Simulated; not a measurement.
**Field-gradient calculation of KC (part 1 of 2)**

System: KC (I4₁/acd, 16 atoms in the cell).
Method: DFT, PBE, plane waves, PAW, spin-polarised.

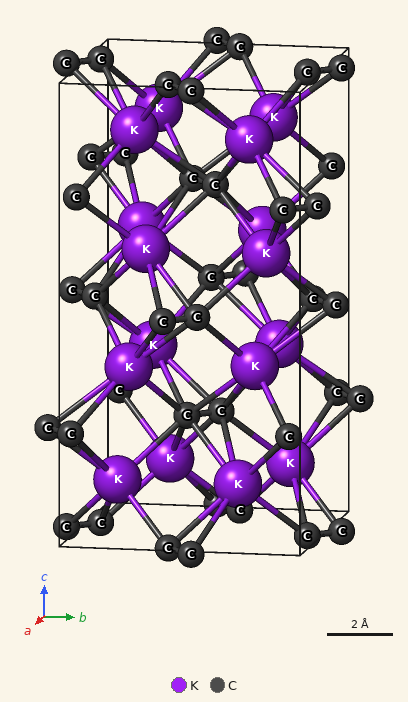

Fig. 1: The structure as given in the input (ball-and-stick view of the cell 2 times as large as that of the calculation, set on its symmetry axes, seen slightly off an axis; bonded neighbours outside the cell are drawn too). Near neighbours in the crystal (not all of them lie inside the picture): K has 6 C at 2.99 to 3.13 Å; C has 1 C at 1.26 Å and 6 K at 2.99 to 3.13 Å.

**Input**
```yaml
crystal:
  lattice:
    - [-3.7845, 3.7845, 7.2605]
    - [3.7845, -3.7845, 7.2605]
    - [3.7845, 3.7845, -7.2605]
  atoms:
    - { symbol: K, position: [0.125, 0.5664965671, 0.9414965671] }
    - { symbol: K, position: [0.3164965671, 0.875, 0.9414965671] }
    - { symbol: K, position: [0.625, 0.1835034329, 0.0585034329] }
    - { symbol: K, position: [0.9335034329, 0.375, 0.0585034329] }
    - { symbol: K, position: [0.625, 0.6835034329, 0.5585034329] }
    - { symbol: K, position: [0.4335034329, 0.375, 0.5585034329] }
    - { symbol: K, position: [0.125, 0.0664965671, 0.4414965671] }
    - { symbol: K, position: [0.8164965671, 0.875, 0.4414965671] }
    - { symbol: C, position: [0.3090796657, 0.3090796657, 0.1181593315] }
    - { symbol: C, position: [0.0590796657, 0.4409203343, 0.5] }
    - { symbol: C, position: [0.1909203343, 0.1909203343, 0.8818406685] }
    - { symbol: C, position: [0.9409203343, 0.5590796657, 0.5] }
    - { symbol: C, position: [0.4409203343, 0.9409203343, 0.3818406685] }
    - { symbol: C, position: [0.6909203343, 0.8090796657, 0.0] }
    - { symbol: C, position: [0.5590796657, 0.0590796657, 0.6181593315] }
    - { symbol: C, position: [0.8090796657, 0.6909203343, 0.0] }
kpoints:
  mp_grid: { grid: [6, 6, 6] }
scf:
  occupations: { method: fermi_dirac, width: 0.05 }
hamiltonian:
  xc: pbe
  pseudopotentials: { kind: paw }
output:
  forces: true
  stress: true
  populations: true
  efg: { quadrupole_moments_barn: { K: 0.0603 }, contact_densities: true }
magnetization:
  spin_polarized: true
```

Machine: 1 thread of Arm Neoverse V2, 24 GiB of memory available, shared host.

Command:
```bash
dft run input.yaml --threads 1 --pin off --max-ram 3072MiB --backend cpu --events-out ev --progress --plain --runs-dir out
```

**Output**
```
Engine: dft, aarch64-unknown-linux-gnu
Pseudopotentials: kind: paw
Pseudopotential: K, paw, valence charge 9, recommended cutoff 420 eV (normal), K.paw
Pseudopotential: C, paw, valence charge 4, recommended cutoff 420 eV (normal), C.paw
Functional definition: PBE
  parameter kappa = 0.804
  parameter beta = 0.06672455060314922
  exchange = pbe_x(kappa = kappa, mu = beta*pi^2/3)
  correlation = pbe_c(beta = beta)
Crystal: 16 atoms, lattice volume = 415.952 Å³
Basis set: ecut = 420 eV, 8161 PW (Γ), exchange–correlation on 128×128×128 points (8 copies of the dense FFT grid, shifted against one another)
Bands: 68, of which v1, the nominal top of the filled ones, is band 52 counted from 1 (51 counted from 0)
Symmetry: 16 space group operations
Space group: I41/acd (ITA 142), of the structure as read, at distance tolerance 7.5e-5 Å
k-points: 30 of 216
Non-local potential: K, projectors of the file, l = 0: 3, l = 1: 2, l = 2: 2
Non-local potential: C, projectors of the file, l = 0: 2, l = 1: 2, l = 2: 1
PAW form: soft (Blöchl's): semilocal exchange-correlation on the pseudo side does not see the compensation charge
PAW one-centre angular grid: K, 110 points (default); XC on 64 Gauss nodes
PAW one-centre angular grid: C, 110 points (default); XC on 64 Gauss nodes
Initial density: superposition of atomic densities (chi_scale 0.1, normalization cell, long waves kept (reshape's long-wave potential 0.00 eV rms))
Initial wavefunctions: pseudopotential atomic-orbital guess
Functional: x = pbe(κ = 0.804, μ = 0.2195149727645171), c = pbe(β = 0.06672455060314922)
SCF iter   1: F=—  HF=-14310.053780 eV  |F-HF|=—  |Δ(HF+E_count)|=         —  Δρ=2.75e-2 (↑2.75e-2 ↓2.75e-2)  dr2=1.44e1  dr2_m=0.00e0  M=0.000 μB ∫|m|=0.000 μB  β_m=0.30  ethr=3.10e-3  ⟨swp⟩=9.5  Hψ=10285  notcnv=0  defer=5
preconditioner: auto → Resta (q_TF=auto, 2.165 Å⁻¹)  ε∞=2.5  [insulator: Δε(μ)=4.380 eV  Ē_g=13.927 eV  σ=0.050 eV  W_gap=1.00  n_scr=68 (ndim 8)  ℏωp=17.1 eV  f_vac=0.000  D(μ)=0.00/eV (n_scr^D=0)  ε∞_Penn≈2.5]
spin=Collinear: Resta preconditioning applied to the charge; magnetization (m = ρ↑ − ρ↓) channel mixes plain (no charge-response kernel on spin).
SCF iter   2: F=—  HF=-14307.049226 eV  |F-HF|=—  |Δ(HF+E_count)|=    3.00e0  Δρ=1.70e-2 (↑1.70e-2 ↓1.70e-2)  dr2=4.91e0  dr2_m=0.00e0  M=0.000 μB ∫|m|=0.000 μB  β_m=0.50  ethr=3.10e-3  ⟨swp⟩=2.8  Hψ=3268  notcnv=0  defer=272
SCF iter   3: F=—  HF=-14305.643606 eV  |F-HF|=—  |Δ(HF+E_count)|=    1.41e0  Δρ=4.20e-3 (↑4.20e-3 ↓4.20e-3)  dr2=2.79e-1  dr2_m=5.40e-4  M=0.147 μB ∫|m|=0.147 μB  ethr=3.10e-3  ⟨swp⟩=2.6  Hψ=2612  notcnv=0  defer=272
Mixer restart at iter 3: flushing history
SCF iter   4: F=—  HF=-14305.876736 eV  |F-HF|=—  |Δ(HF+E_count)|=         —  Δρ=4.32e-3 (↑4.29e-3 ↓4.32e-3)  dr2=2.97e-1  dr2_m=4.57e-4  M=0.000 μB ∫|m|=0.015 μB  β_m=0.50  ethr=2.68e-4  ⟨swp⟩=4.0  Hψ=6806  notcnv=0  defer=423
Mixer restart at iter 4: flushing history
SCF iter   5: F=—  HF=-14305.910103 eV  |F-HF|=—  |Δ(HF+E_count)|=         —  Δρ=2.31e-3 (↑2.31e-3 ↓2.31e-3)  dr2=1.15e-1  dr2_m=0.00e0  M=0.000 μB ∫|m|=0.000 μB  β_m=0.50  ethr=2.68e-4  ⟨swp⟩=4.1  Hψ=3612  notcnv=0  defer=300
SCF iter   6: F=—  HF=-14305.940376 eV  |F-HF|=—  |Δ(HF+E_count)|=   3.03e-2  Δρ=1.39e-3 (↑1.39e-3 ↓1.39e-3)  dr2=5.09e-2  dr2_m=0.00e0  M=0.000 μB ∫|m|=0.000 μB  β_m=0.75  ethr=1.11e-4  ⟨swp⟩=2.0  Hψ=2546  notcnv=0  defer=300
SCF iter   7: F=—  HF=-14305.989713 eV  |F-HF|=—  |Δ(HF+E_count)|=   4.93e-2  Δρ=2.88e-4 (↑2.88e-4 ↓2.88e-4)  dr2=1.32e-3  dr2_m=0.00e0  M=0.000 μB ∫|m|=0.000 μB  β_m=0.88  ethr=4.90e-5  ⟨swp⟩=3.0  Hψ=2531  notcnv=0  defer=300
SCF iter   8: F=—  HF=-14305.993102 eV  |F-HF|=—  |Δ(HF+E_count)|=   3.39e-3  Δρ=7.20e-5 (↑7.20e-5 ↓7.20e-5)  dr2=1.38e-4  dr2_m=0.00e0  M=0.000 μB ∫|m|=0.000 μB  β_m=0.89  ethr=1.27e-6  ⟨swp⟩=2.1  Hψ=3122  notcnv=0  defer=300
SCF iter   9: F=—  HF=-14305.993597 eV  |F-HF|=—  |Δ(HF+E_count)|=   4.95e-4  Δρ=2.95e-5 (↑2.95e-5 ↓2.95e-5)  dr2=1.26e-5  dr2_m=0.00e0  M=0.000 μB ∫|m|=0.000 μB  β_m=0.94  ethr=1.33e-7  ⟨swp⟩=2.0  Hψ=3136  notcnv=0  defer=300
SCF iter  10: F=—  HF=-14305.993504 eV  |F-HF|=—  |Δ(HF+E_count)|=   9.32e-5  Δρ=9.94e-6 (↑9.94e-6 ↓9.94e-6)  dr2=1.82e-6  dr2_m=0.00e0  M=0.000 μB ∫|m|=0.000 μB  β_m=0.97  ethr=1.21e-8  ⟨swp⟩=2.0  Hψ=2640  notcnv=0  defer=300
SCF iter  11: F=—  HF=-14305.993512 eV  |F-HF|=—  |Δ(HF+E_count)|=   7.69e-6  Δρ=2.53e-6 (↑2.53e-6 ↓2.53e-6)  dr2=1.36e-7  dr2_m=0.00e0  M=0.000 μB ∫|m|=0.000 μB  β_m=0.98  ethr=1.75e-9  ⟨swp⟩=2.0  Hψ=3011  notcnv=0  defer=300
SCF iter  12: F=-14305.993512 eV  HF=-14305.993512 eV  |F-HF|=1.94e-8  |Δ(HF+E_count)|=   7.32e-7  Δρ=6.97e-7 (↑6.97e-7 ↓6.97e-7)  dr2=8.85e-9  dr2_m=0.00e0  M=0.000 μB ∫|m|=0.000 μB  ethr=9.62e-11  ⟨swp⟩=14.4  Hψ=10822  notcnv=0
SCF 1 converged in 12 iterations: F = -14305.993512 eV  dr2 = 8.85e-9
  greatest PAW one-centre occupation: 0.988 electrons in one spin orbital (limit 2), on the K atom at site 6 (counted from 0), in its partial waves of l = 0
```

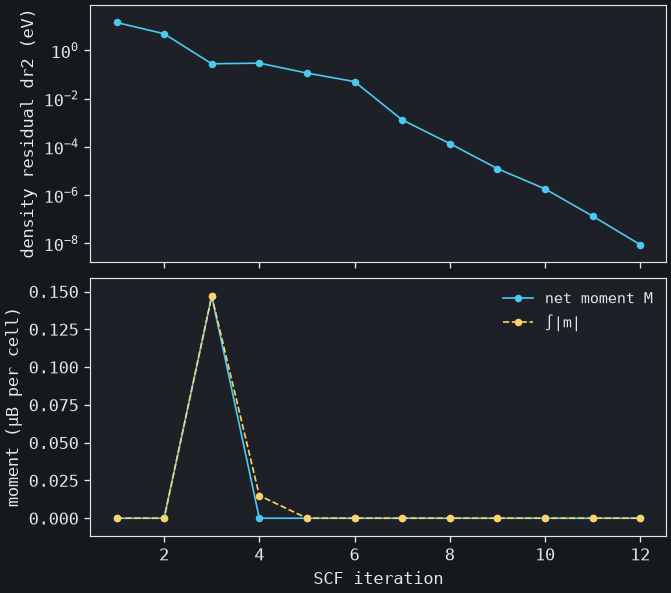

Fig. 2: Convergence of the self-consistent field: density residual dr2 and magnetic moment against the SCF iteration. The residual falls almost steadily, with no more than small rises. The net moment starts and ends at 0.0 μB per cell, and ∫|m| falls to zero.

```
SCF converged after 12 iterations
Magnetization: 0.0000 μB (52.0000 up, 52.0000 down)
Absolute magnetization: 0.0000 μB (∫|ρ↑−ρ↓|)
Spin contamination: 0.0000 ħ² per cell (⟨S²⟩ above its minimum at these occupations)
Per-site moments (μB) at R_I (Å): [(0.0, 1.2338540695459415), (0.0, 1.233854069545942), (0.0, 1.233854069545942), (0.0, 1.2338540695459417), (0.0, 1.2338540695459417), (0.0, 1.233854069545942), (0.0, 1.233854069545942), (0.0, 1.233854069545942), (0.0, 0.5217296050050266), (0.0, 0.5217296050050266), (0.0, 0.5217296050050266), (0.0, 0.5217296050050266), (0.0, 0.5217296050050263), (0.0, 0.5217296050050266), (0.0, 0.5217296050050263), (0.0, 0.5217296050050266)]
Free energy (F): -14305.993512 eV
Harris-Foulkes:  -14305.993512 eV  (|F-HF|=1.94e-8)
Internal energy: -14305.993512 eV  (E = F + TS)
E sigma→0 (E₀):  -14305.993512 eV
Fermi energy:    3.839964 eV
--- Per-component energies (eV) ---
  E_band       = -972.408247
  E_kinetic    = 2722.095442
  E_local      = -6221.494278  (includes V_loc(G=0)·N_el)
  E_nonlocal   = 325.997088
  E_hartree    = 2133.827110
  E_xc         = -1460.358960
  E_vxc        = -1786.971326  (∫ρ·V_xc dr)
  E_paw        = -7045.061033  (= ΣΔE_a)
  E_vpaw       = -279.685440  (= ΣTr[D̂ρ^β])
  E_aug_tail   = 0.000024  (compensation charges beyond the density's cutoff)
  E_ewald      = -4760.998904
  E_smearing   = -0.000000  (= −TS)
  E_closure    = -0.000000  (closes the sum)
  Σ components = -14305.993512   (vs F -14305.993512, Δ=0.00e0)
--- Forces (eV/Å), atoms counted from 1 ---
  atom   1  K     -0.00006252     0.00000000     0.00000000
  atom   2  K      0.00000000    -0.00006252     0.00000000
  atom   3  K      0.00006252     0.00000000     0.00000000
  atom   4  K      0.00000000     0.00006252     0.00000000
  atom   5  K      0.00006252    -0.00000000     0.00000000
  atom   6  K      0.00000000     0.00006252     0.00000000
  atom   7  K     -0.00006252    -0.00000000     0.00000000
  atom   8  K     -0.00000000    -0.00006252     0.00000000
  atom   9  C     -0.00065647    -0.00065647     0.00000000
  atom  10  C      0.00065647    -0.00065647    -0.00000000
  atom  11  C      0.00065647     0.00065647    -0.00000000
  atom  12  C     -0.00065647     0.00065647     0.00000000
  atom  13  C      0.00065647     0.00065647     0.00000000
  atom  14  C     -0.00065647     0.00065647     0.00000000
  atom  15  C     -0.00065647    -0.00065647    -0.00000000
  atom  16  C      0.00065647    -0.00065647    -0.00000000
  max |Σ_I F_I| component: 4.34e-19 eV/Å
--- Stress (GPa, compression-positive) ---
        0.680470       0.000000       0.000000
        0.000000       0.680470       0.000000
        0.000000       0.000000       0.610166
  P = ⅓ Tr σ = 0.6570 GPa (6.570 kbar)
```

Cost: the run behind this (16 atoms in its input) took 1.7 min of wall time on one thread of Arm Neoverse V2. The machine was shared, and the program was a development build.
